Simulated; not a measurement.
# Which axis? Three views of LaRhSi₃

LaRhSi₃ in the tetragonal space group I4mm, a = 4.262 Å and c = 9.835 Å. This is the relaxed structure, by r²SCAN with rVV10 dispersion.

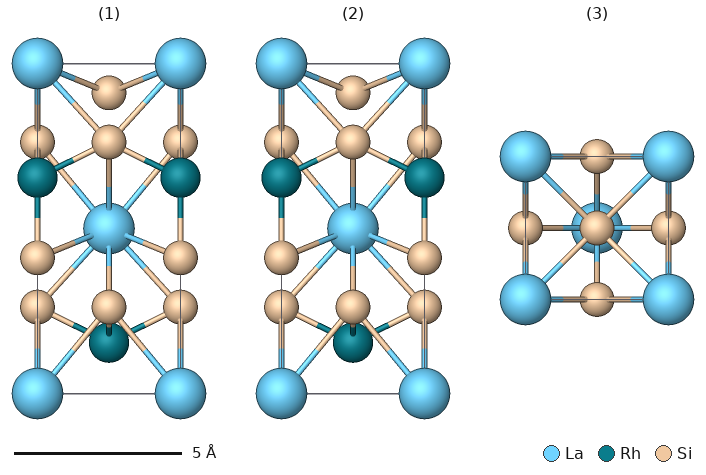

**Which panel looks down c?** Panel (3). Down c the outline of a tetragonal cell is a square, 4.26 Å on a side. The other two show rectangles of 4.26 by 9.84 Å.

Atoms that lie behind one another merge in such a view: the 27 balls drawn show at 17 places down a, 17 places down b and 9 places down c.

Run time: 1.7 min on 4 threads of Arm Neoverse V1, shared host (cell relaxation, r2SCAN+rVV10, LaSi3Rh, 5 atoms, k-mesh 10×10×10, cutoff 500 eV).
